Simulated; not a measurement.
**C: geometry relaxation (part 1 of 2)**

System: C (slab, 15 atoms in the cell).
Method: DFT PBEsol, scalar-relativistic, plane waves, PAW, no spin polarisation.

The structure derives from an entry of the Crystallography Open Database. The input holds or restrains some coordinates. Forces given for the steps count only the free coordinates. It belongs to a series of runs on one base structure; here: clean surface, atoms relaxed.

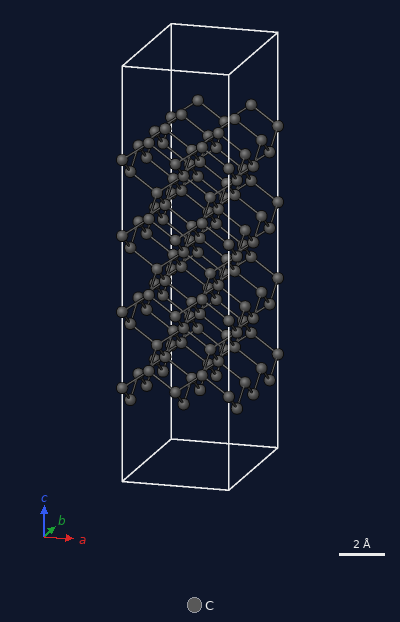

Fig. 1: The structure as given in the input (ball-and-stick view of the 2 × 3 repeat of the cell, with the vacuum cut short, seen slightly off an axis). An atom can appear more than once, as a periodic image.

## Input
```yaml
crystal:
  lattice:
    - [2.52210847, 0.0, 0.0]
    - [0.0, 2.52210847, 0.0]
    - [0.0, 0.0, 30.4838001565]
  atoms:
    - { symbol: C, position: [0.0, 0.5, 0.2952387811] }
    - { symbol: C, position: [0.0, 0.0, 0.3244903909] }
    - { symbol: C, position: [0.5, 0.0, 0.3537419908] }
    - { symbol: C, position: [0.5, 0.5, 0.3829935906] }
    - { symbol: C, position: [0.0, 0.5, 0.4122451905] }
    - { symbol: C, position: [0.0, 0.0, 0.4414968003] }
    - { symbol: C, position: [0.5, 0.0, 0.4707484002] }
    - { symbol: C, position: [0.5, 0.5, 0.5] }
    - { symbol: C, position: [0.0, 0.5, 0.5292515998] }
    - { symbol: C, position: [0.0, 0.0, 0.5585031997] }
    - { symbol: C, position: [0.5, 0.0, 0.5877548095] }
    - { symbol: C, position: [0.5, 0.5, 0.6170064094] }
    - { symbol: C, position: [0.0, 0.5, 0.6462580092] }
    - { symbol: C, position: [0.0, 0.0, 0.6755096091] }
    - { symbol: C, position: [0.5, 0.0, 0.7047612189] }
basis:
  ecutwfc: 420
  fft_grid_basis: typed
kpoints:
  mp_grid: { grid: [10, 10, 1] }
hamiltonian:
  xc: pbesol
scf:
  occupations: { method: gaussian, width: 0.1 }
output:
  forces: true
  eigenvalues: true
efield:
  axis: 3
  dipole_correction: true
  ramp_width: 0.04
relax:
  adjacent_minimum: "off"
  f_tol: 0.04
  max_steps: 40
  constraints: [{ sites: [0, 1, 2, 3, 4, 5, 6] }]
```

Run on 2 threads of AMD EPYC (Zen 3), 128 GiB of memory available, shared host.

Command:
```bash
dft run input.yaml --threads 2 --pin off --max-ram 4423MiB --backend cpu --events-out ev --progress --plain --runs-dir out
```

## Output
```
Engine: dft, x86_64-unknown-linux-gnu
Pseudopotentials: kind: paw
Pseudopotential: C, paw, valence charge 4, recommended cutoff 420 eV (normal), C.paw
Functional definition: PBEsol
  exchange = pbesol_x
  correlation = pbesol_c
Crystal: 15 atoms, lattice volume = 193.908 Å³
Basis set: ecut = 420 eV, 3773 PW (Γ), exchange–correlation on 36×36×432 points (8 copies of the dense FFT grid, shifted against one another)
Bands: 45, of which v1, the nominal top of the filled ones, is band 30 counted from 1 (29 counted from 0)
Symmetry: 4 space group operations
k-points: 36 of 100
Non-local potential: C, projectors of the file, l = 0: 2, l = 1: 2, l = 2: 1
PAW form: soft (Blöchl's): semilocal exchange-correlation on the pseudo side does not see the compensation charge
PAW frozen core: C, regenerated for the run's functional, and the local potential with it (the file was generated under x = pbe(κ = 0.804, μ = 0.2195149727645171), c = pbe(β = 0.06672455060314922))
PAW one-centre angular grid: C, 110 points (default); XC on 64 Gauss nodes
Initial density: superposition of atomic densities (neutral atoms: chi_scale 0, normalization atom), corrected by the library's trained network
Initial wavefunctions: pseudopotential atomic-orbital guess
Functional: x = pbesol(κ = 0.804, μ = 0.12345679012345678), c = pbesol(β = 0.046)
SCF iter   1: F=—  HF=-3692.720628 eV  |F-HF|=—  |Δ(HF+E_count)|=         —  Δρ=6.65e-3  dr2=5.47e-1  ethr=1.77e-3  p=0.000 e·Å  D=2.12e-13 V/Å  ΔV_dip=-0.00 eV  dr2_dipole=1.53e-9  V_vac-E_F(+/−)=7.17/7.17 eV  ⟨swp⟩=10.2  Hψ=10305  notcnv=0  defer=175
efield: sawtooth ramp at fractional position 0.9800 (placed from the atoms, in the widest stretch of the axis that holds none; the zero of the levels goes with the place), width 0.0400; the density the first Hamiltonian is built on has a dipole p = 0.000 e·Å; the dipole correction subtracts the counter field D = 2.12e-13 V/Å, which shifts the + side's vacuum level by -0.00 eV against the − side's; the planar-averaged density in the ramp window peaks in size at 8.2e-6 e/Å³
preconditioner: auto → LDOS  [metal: Δε(μ)=0.053 eV  Ē_g=15.732 eV  σ=0.100 eV  W_gap=0.29  n_scr=20 (ndim 8)  ℏωp=20.7 eV  f_vac=0.494  D(μ)=2.00/eV (n_scr^D=12)  β→1.0]
SCF iter   2: F=—  HF=-3692.667072 eV  |F-HF|=—  |Δ(HF+E_count)|=   5.36e-2  Δρ=2.32e-3  dr2=2.60e-2  ethr=9.11e-4  p=0.000 e·Å  D=6.89e-5 V/Å  ΔV_dip=-0.00 eV  dr2_dipole=2.26e-7  V_vac-E_F(+/−)=7.34/7.34 eV  ⟨swp⟩=2.4  Hψ=2294  notcnv=0  defer=305
SCF iter   3: F=—  HF=-3692.664286 eV  |F-HF|=—  |Δ(HF+E_count)|=   2.79e-3  Δρ=1.01e-3  dr2=6.66e-3  ethr=4.33e-5  p=0.000 e·Å  D=3.98e-5 V/Å  ΔV_dip=-0.00 eV  dr2_dipole=1.07e-7  V_vac-E_F(+/−)=7.47/7.47 eV  ⟨swp⟩=2.5  Hψ=2655  notcnv=0  defer=305
SCF iter   4: F=—  HF=-3692.663451 eV  |F-HF|=—  |Δ(HF+E_count)|=   8.35e-4  Δρ=3.33e-4  dr2=6.05e-4  ethr=1.11e-5  p=0.000 e·Å  D=1.90e-5 V/Å  ΔV_dip=-0.00 eV  dr2_dipole=9.70e-9  V_vac-E_F(+/−)=7.50/7.50 eV  ⟨swp⟩=2.1  Hψ=2266  notcnv=0  defer=304
SCF iter   5: F=—  HF=-3692.663330 eV  |F-HF|=—  |Δ(HF+E_count)|=   1.22e-4  Δρ=1.09e-4  dr2=4.71e-5  ethr=1.01e-6  p=0.000 e·Å  D=8.30e-6 V/Å  ΔV_dip=-0.00 eV  dr2_dipole=2.97e-9  V_vac-E_F(+/−)=7.53/7.53 eV  ⟨swp⟩=2.8  Hψ=2737  notcnv=0  defer=302
SCF iter   6: F=-3692.663324 eV  HF=-3692.663326 eV  |F-HF|=1.74e-6  |Δ(HF+E_count)|=   4.12e-6  Δρ=4.68e-5  dr2=6.43e-6  ethr=6.67e-8  p=0.000 e·Å  D=4.45e-6 V/Å  ΔV_dip=-0.00 eV  dr2_dipole=5.76e-11  V_vac-E_F(+/−)=7.54/7.54 eV  ⟨swp⟩=20.4  Hψ=12010  notcnv=0
SCF 1 converged in 6 iterations: F = -3692.663324 eV  dr2 = 6.43e-6
  greatest PAW one-centre occupation: 0.656 electrons in one spin orbital (limit 2), on the C atom at site 0 (counted from 0), in its partial waves of l = 0
relax step   1: F+E_penalty+E_count = -3692.66332401 eV  Δ(F+E_penalty+E_count) = +0.000e0 eV  max|allowed force component| = 2.419e0 eV/Å  Δτ_max = 0.0000 Å  (6 SCF iters, dr2 threshold 4.00e-5 eV, accepted)
Initial density: handed on by an earlier stage of this run
Initial wavefunctions: those handed on with the density
iter 1 solved again at ethr=2.29e-4 eV; its pass at ethr=3.10e-3 eV (dr2=1.37e-1 eV) is discarded
SCF iter   1: F=—  HF=-3692.781689 eV  |F-HF|=—  |Δ(HF+E_count)|=         —  Δρ=4.69e-3  dr2=1.36e-1  ethr=2.29e-4  p=0.000 e·Å  D=4.44e-6 V/Å  ΔV_dip=-0.00 eV  dr2_dipole=9.04e-2  V_vac-E_F(+/−)=7.49/7.49 eV  ⟨swp⟩=2.0  Hψ=5734  notcnv=0  defer=287
efield: sawtooth ramp at fractional position 0.9800 (handed on by an earlier solve), width 0.0400; the density the first Hamiltonian is built on has a dipole p = 0.000 e·Å; the dipole correction subtracts the counter field D = 4.44e-6 V/Å, which shifts the + side's vacuum level by -0.00 eV against the − side's; the planar-averaged density in the ramp window peaks in size at 1.2e-6 e/Å³
preconditioner: auto → LDOS  [metal: Δε(μ)=0.013 eV  Ē_g=15.867 eV  σ=0.100 eV  W_gap=0.07  n_scr=20 (ndim 8)  ℏωp=20.7 eV  f_vac=0.495  D(μ)=2.02/eV (n_scr^D=12)  β→1.0]
SCF iter   2: F=—  HF=-3692.773991 eV  |F-HF|=—  |Δ(HF+E_count)|=   7.70e-3  Δρ=1.08e-3  dr2=7.95e-3  ethr=2.26e-4  p=0.005 e·Å  D=4.58e-3 V/Å  ΔV_dip=-0.14 eV  dr2_dipole=4.25e-3  V_vac-E_F(+/−)=7.41/7.55 eV  ⟨swp⟩=2.0  Hψ=1854  notcnv=0  defer=287
SCF iter   3: F=—  HF=-3692.774318 eV  |F-HF|=—  |Δ(HF+E_count)|=   3.27e-4  Δρ=2.70e-4  dr2=9.64e-4  ethr=1.33e-5  p=0.005 e·Å  D=4.63e-3 V/Å  ΔV_dip=-0.14 eV  dr2_dipole=4.64e-4  V_vac-E_F(+/−)=7.41/7.55 eV  ⟨swp⟩=2.1  Hψ=2373  notcnv=0  defer=291
SCF iter   4: F=—  HF=-3692.774299 eV  |F-HF|=—  |Δ(HF+E_count)|=   1.93e-5  Δρ=1.56e-4  dr2=8.10e-5  ethr=1.67e-7  p=0.005 e·Å  D=5.04e-3 V/Å  ΔV_dip=-0.15 eV  dr2_dipole=2.38e-5  V_vac-E_F(+/−)=7.40/7.55 eV  ⟨swp⟩=17.3  Hψ=12178  notcnv=0
SCF iter   5: F=-3692.774289 eV  HF=-3692.774295 eV  |F-HF|=6.22e-6  |Δ(HF+E_count)|=   3.36e-6  Δρ=5.21e-5  dr2=9.55e-6  ethr=1.35e-7  p=0.006 e·Å  D=5.28e-3 V/Å  ΔV_dip=-0.16 eV  dr2_dipole=6.49e-7  V_vac-E_F(+/−)=7.39/7.55 eV  ⟨swp⟩=11.9  Hψ=7839  notcnv=0
SCF 2 converged in 5 iterations: F = -3692.774289 eV  dr2 = 9.55e-6
  greatest PAW one-centre occupation: 0.659 electrons in one spin orbital (limit 2), on the C atom at site 14 (counted from 0), in its partial waves of l = 0
relax step   2: F+E_penalty+E_count = -3692.77428907 eV  Δ(F+E_penalty+E_count) = -1.110e-1 eV  max|allowed force component| = 1.327e0 eV/Å  Δτ_max = 0.0848 Å  (5 SCF iters, dr2 threshold 1.00e-4 eV, accepted)
SCF iter   1: F=—  HF=-3692.807584 eV  |F-HF|=—  |Δ(HF+E_count)|=         —  Δρ=2.56e-3  dr2=7.67e-2  ethr=3.04e-4  p=0.006 e·Å  D=5.28e-3 V/Å  ΔV_dip=-0.16 eV  dr2_dipole=4.59e-2  V_vac-E_F(+/−)=7.36/7.52 eV  ⟨swp⟩=2.6  Hψ=3343  notcnv=0  defer=273
efield: sawtooth ramp at fractional position 0.9800 (handed on by an earlier solve), width 0.0400; the density the first Hamiltonian is built on has a dipole p = 0.006 e·Å; the dipole correction subtracts the counter field D = 5.28e-3 V/Å, which shifts the + side's vacuum level by -0.16 eV against the − side's; the planar-averaged density in the ramp window peaks in size at 1.0e-6 e/Å³
preconditioner: auto → LDOS  [metal: Δε(μ)=0.053 eV  Ē_g=15.881 eV  σ=0.100 eV  W_gap=0.28  n_scr=20 (ndim 8)  ℏωp=20.7 eV  f_vac=0.496  D(μ)=2.02/eV (n_scr^D=12)  β→1.0]
SCF iter   2: F=—  HF=-3692.803633 eV  |F-HF|=—  |Δ(HF+E_count)|=   3.95e-3  Δρ=1.11e-3  dr2=1.90e-3  ethr=1.28e-4  p=0.011 e·Å  D=9.86e-3 V/Å  ΔV_dip=-0.30 eV  dr2_dipole=1.74e-5  V_vac-E_F(+/−)=7.26/7.56 eV  ⟨swp⟩=2.0  Hψ=2045  notcnv=0  defer=278
SCF iter   3: F=—  HF=-3692.803409 eV  |F-HF|=—  |Δ(HF+E_count)|=   2.24e-4  Δρ=5.22e-4  dr2=3.07e-3  ethr=3.16e-6  p=0.011 e·Å  D=9.86e-3 V/Å  ΔV_dip=-0.30 eV  dr2_dipole=1.65e-3  V_vac-E_F(+/−)=7.26/7.56 eV  ⟨swp⟩=3.3  Hψ=3155  notcnv=0  defer=278
SCF iter   4: F=—  HF=-3692.803246 eV  |F-HF|=—  |Δ(HF+E_count)|=   1.63e-4  Δρ=2.35e-4  dr2=3.76e-4  ethr=3.16e-6  p=0.011 e·Å  D=9.99e-3 V/Å  ΔV_dip=-0.30 eV  dr2_dipole=1.30e-4  V_vac-E_F(+/−)=7.26/7.56 eV  ⟨swp⟩=2.3  Hψ=1665  notcnv=0  defer=278
SCF iter   5: F=—  HF=-3692.803264 eV  |F-HF|=—  |Δ(HF+E_count)|=   1.81e-5  Δρ=1.35e-4  dr2=8.01e-5  ethr=1.67e-7  p=0.011 e·Å  D=1.04e-2 V/Å  ΔV_dip=-0.32 eV  dr2_dipole=1.09e-6  V_vac-E_F(+/−)=7.25/7.56 eV  ⟨swp⟩=16.6  Hψ=11877  notcnv=0
SCF iter   6: F=-3692.803246 eV  HF=-3692.803245 eV  |F-HF|=1.05e-7  |Δ(HF+E_count)|=   1.83e-5  Δρ=2.87e-5  dr2=3.15e-6  ethr=1.33e-7  p=0.011 e·Å  D=1.05e-2 V/Å  ΔV_dip=-0.32 eV  dr2_dipole=3.93e-7  V_vac-E_F(+/−)=7.24/7.56 eV  ⟨swp⟩=10.6  Hψ=7768  notcnv=0
SCF 3 converged in 6 iterations: F = -3692.803246 eV  dr2 = 3.15e-6
  greatest PAW one-centre occupation: 0.662 electrons in one spin orbital (limit 2), on the C atom at site 14 (counted from 0), in its partial waves of l = 0
relax step   3: F+E_penalty+E_count = -3692.80324558 eV  Δ(F+E_penalty+E_count) = -2.896e-2 eV  max|allowed force component| = 1.117e-1 eV/Å  Δτ_max = 0.0266 Å  (6 SCF iters, dr2 threshold 1.00e-4 eV, accepted)
SCF iter   1: F=—  HF=-3692.803379 eV  |F-HF|=—  |Δ(HF+E_count)|=         —  Δρ=3.66e-4  dr2=2.37e-4  ethr=3.96e-5  p=0.011 e·Å  D=1.05e-2 V/Å  ΔV_dip=-0.32 eV  dr2_dipole=8.53e-5  V_vac-E_F(+/−)=7.24/7.56 eV  ⟨swp⟩=1.0  Hψ=2198  notcnv=0  defer=12
efield: sawtooth ramp at fractional position 0.9800 (handed on by an earlier solve), width 0.0400; the density the first Hamiltonian is built on has a dipole p = 0.011 e·Å; the dipole correction subtracts the counter field D = 1.05e-2 V/Å, which shifts the + side's vacuum level by -0.32 eV against the − side's; the planar-averaged density in the ramp window peaks in size at 1.3e-6 e/Å³
preconditioner: auto → LDOS  [metal: Δε(μ)=0.052 eV  Ē_g=15.881 eV  σ=0.100 eV  W_gap=0.28  n_scr=20 (ndim 8)  ℏωp=20.7 eV  f_vac=0.496  D(μ)=2.18/eV (n_scr^D=12)  β→1.0]
SCF iter   2: F=—  HF=-3692.803342 eV  |F-HF|=—  |Δ(HF+E_count)|=   3.69e-5  Δρ=1.09e-4  dr2=6.96e-5  ethr=3.95e-7  p=0.011 e·Å  D=1.05e-2 V/Å  ΔV_dip=-0.32 eV  dr2_dipole=2.81e-5  V_vac-E_F(+/−)=7.25/7.56 eV  ⟨swp⟩=3.1  Hψ=3269  notcnv=0  defer=28
SCF iter   3: F=—  HF=-3692.803492 eV  |F-HF|=—  |Δ(HF+E_count)|=   1.50e-4  Δρ=3.41e-5  dr2=4.58e-6  ethr=1.16e-7  p=0.011 e·Å  D=1.05e-2 V/Å  ΔV_dip=-0.32 eV  dr2_dipole=2.28e-7  V_vac-E_F(+/−)=7.24/7.56 eV  ⟨swp⟩=2.1  Hψ=2132  notcnv=0  defer=28
SCF iter   4: F=—  HF=-3692.803492 eV  |F-HF|=—  |Δ(HF+E_count)|=   3.66e-7  Δρ=1.39e-5  dr2=8.53e-7  ethr=7.64e-9  p=0.011 e·Å  D=1.05e-2 V/Å  ΔV_dip=-0.32 eV  dr2_dipole=1.84e-7  V_vac-E_F(+/−)=7.24/7.56 eV  ⟨swp⟩=2.9  Hψ=2824  notcnv=0  defer=28
SCF iter   5: F=—  HF=-3692.803492 eV  |F-HF|=—  |Δ(HF+E_count)|=   1.74e-9  Δρ=5.09e-6  dr2=1.33e-7  ethr=1.42e-9  p=0.011 e·Å  D=1.05e-2 V/Å  ΔV_dip=-0.32 eV  dr2_dipole=6.32e-8  V_vac-E_F(+/−)=7.24/7.56 eV  ⟨swp⟩=2.2  Hψ=2137  notcnv=0  defer=28
SCF iter   6: F=-3692.803492 eV  HF=-3692.803492 eV  |F-HF|=5.29e-9  |Δ(HF+E_count)|=   1.37e-7  Δρ=2.10e-6  dr2=3.92e-8  ethr=1.67e-10  p=0.011 e·Å  D=1.05e-2 V/Å  ΔV_dip=-0.32 eV  dr2_dipole=1.93e-8  V_vac-E_F(+/−)=7.24/7.56 eV  ⟨swp⟩=13.5  Hψ=8492  notcnv=0
SCF 4 converged in 6 iterations: F = -3692.803492 eV  dr2 = 3.92e-8
relax step   4: F+E_penalty+E_count = -3692.80349182 eV  Δ(F+E_penalty+E_count) = -2.462e-4 eV  max|allowed force component| = 3.342e-3 eV/Å  Δτ_max = 0.0041 Å  (6 SCF iters, accepted)
```

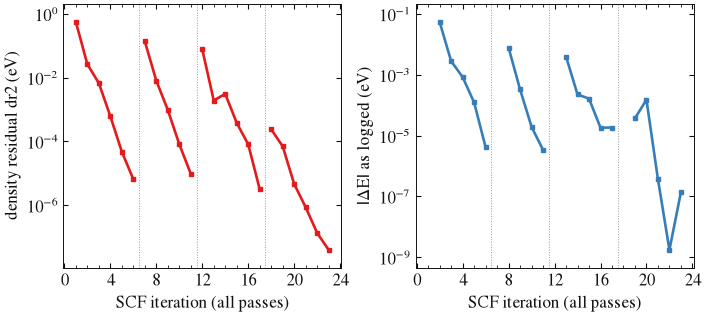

Fig. 2: Convergence of the self-consistent field: density residual dr2 and size of the energy change against the SCF iteration. The dotted lines part the SCF passes of the relaxation: geometry steps, rejected trials and re-solves on a re-selected basis. The passes take 6, 5, 6 and 6 iterations.

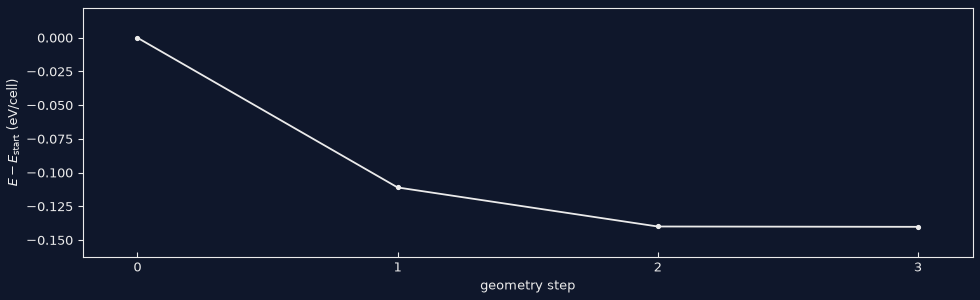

Fig. 3: Progress of the restrained relaxation, step by step (the first geometry is step 0 here and step 1 in the log).

Run time: the PBEsol relaxation behind this (15 atoms in its input) took 2 min of wall time on 2 threads of AMD EPYC 7R43 (Zen 3). The machine was shared with other jobs. The program was a development build.
